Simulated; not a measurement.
**LiMgBN$_{2}$: density, localisation and related maps**

```yaml
crystal:
  lattice:
    - [3.95490, 0.00000, 0.00000]
    - [0.00000, 3.95490, 0.00000]
    - [0.00000, 0.00000, 8.84768]
  atoms:
    - { symbol: Li, position: [0.50000, 0.00000, 0.25000] }
    - { symbol: Li, position: [0.00000, 0.50000, 0.75000] }
    - { symbol: Mg, position: [0.00000, 0.50000, 0.25000] }
    - { symbol: Mg, position: [0.50000, 0.00000, 0.75000] }
    - { symbol: B, position: [0.00000, 0.00000, 0.50000] }
    - { symbol: B, position: [0.50000, 0.50000, 0.00000] }
    - { symbol: N, position: [0.00000, 0.00000, 0.65174] }
    - { symbol: N, position: [0.50000, 0.50000, 0.15174] }
    - { symbol: N, position: [0.00000, 0.00000, 0.34826] }
    - { symbol: N, position: [0.50000, 0.50000, 0.84826] }
```

Space group I-4m2; a structure from a database of computed crystals, not necessarily the ambient phase; not relaxed (largest force 0.6 eV/Å); computed pressure about −5 GPa in this cell.

Computed with DFT PBEsol, scalar-relativistic, plane waves, PAW.

The density is the valence pseudo-density of a PAW calculation; it isn't the true density close to the nuclei.

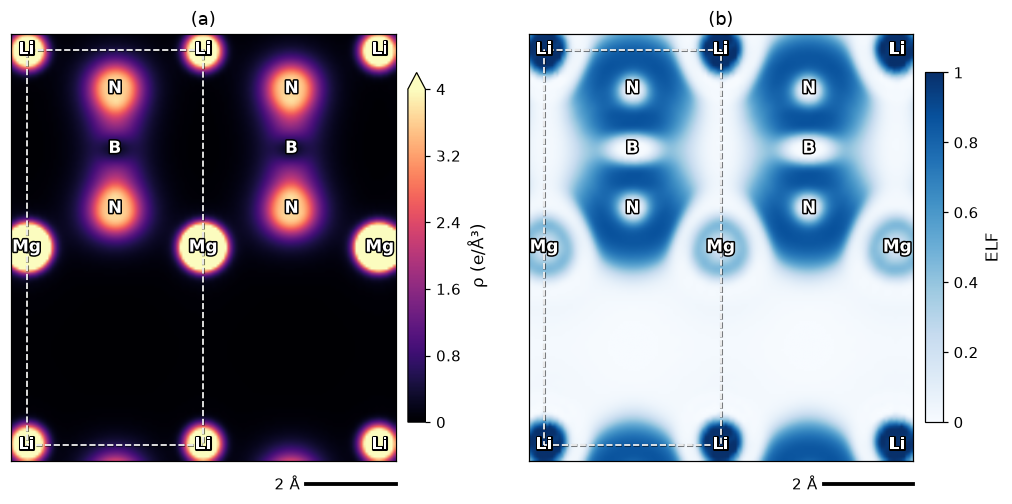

Figure 1. (a) valence electron density; (b) ELF on the (100) plane of the conventional cell.

### Interpret the plot.

- The section cuts through Li, Mg, B and N sites.
- B–N (1.34 Å): the density is about 2.1 e/Å³ at the midpoint; the ELF peaks at about 0.85 between the atoms.
- Li–N (2.16 Å): ρ at the midpoint is about 0.28 e/Å³; the ELF peaks at about 0.85 in the valence shell of N, 0.7 Å from its nucleus, and falls to about 0.05 next to Li; a largely ionic contact.
- Mg–N (2.16 Å): the density is about 0.35 e/Å³ at the midpoint; the ELF peaks at about 0.85 in the valence shell of N, 0.7 Å from its nucleus, and falls to about 0.05 next to Mg; an ionic contact with no shared pair.
- Between the atoms the lowest density in this plane is 0.003 e/Å³.
- The features right at Li lie inside the PAW spheres, where the map follows smoothed inner orbitals and isn't to be read closely.

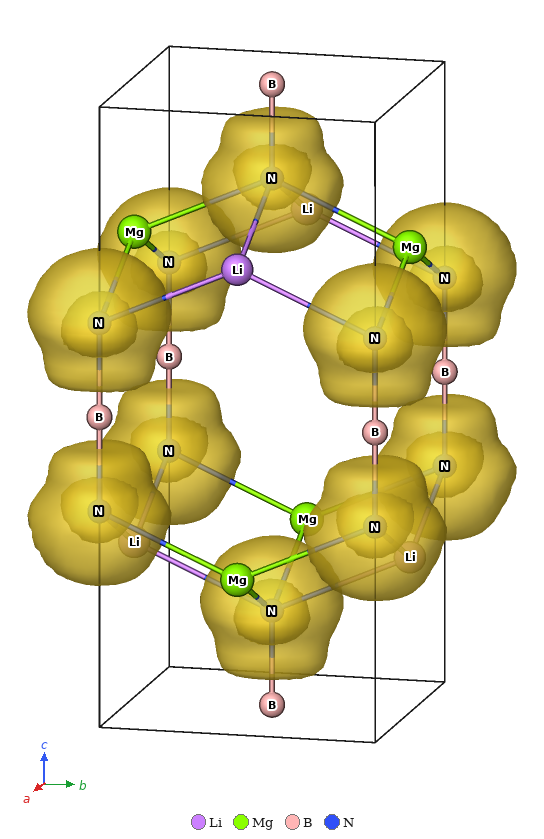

Figure 2. Isosurface of the electron localisation function at 0.75 (yellow), seen slightly off an axis. Core shells and regions of very low density are left out. Sticks mark near contacts.

### Identify the bonds, lone pairs and shells in this picture.

The surface consists of four regions on N in which the atom's valence shell and bonds are merged, counted in one cell of 10 atoms. Any copies at cell faces, edges or corners count once.

### Does the calculation give a band gap?

It is gapped, with a Kohn–Sham gap of 2.3 eV on the k-point mesh, an upper bound to the gap of this method.

The PBEsol single point behind this (5 atoms in its input) took 28 s on one thread of Arm Neoverse N1, with a peak memory of 0.41 GiB. Launch command: `dft run input.yaml --threads 1 --pin off --max-ram 2048MiB --backend cpu --events-out ev --progress --plain --runs-dir out`. The host was shared, so the time is rough. The program was a development build.
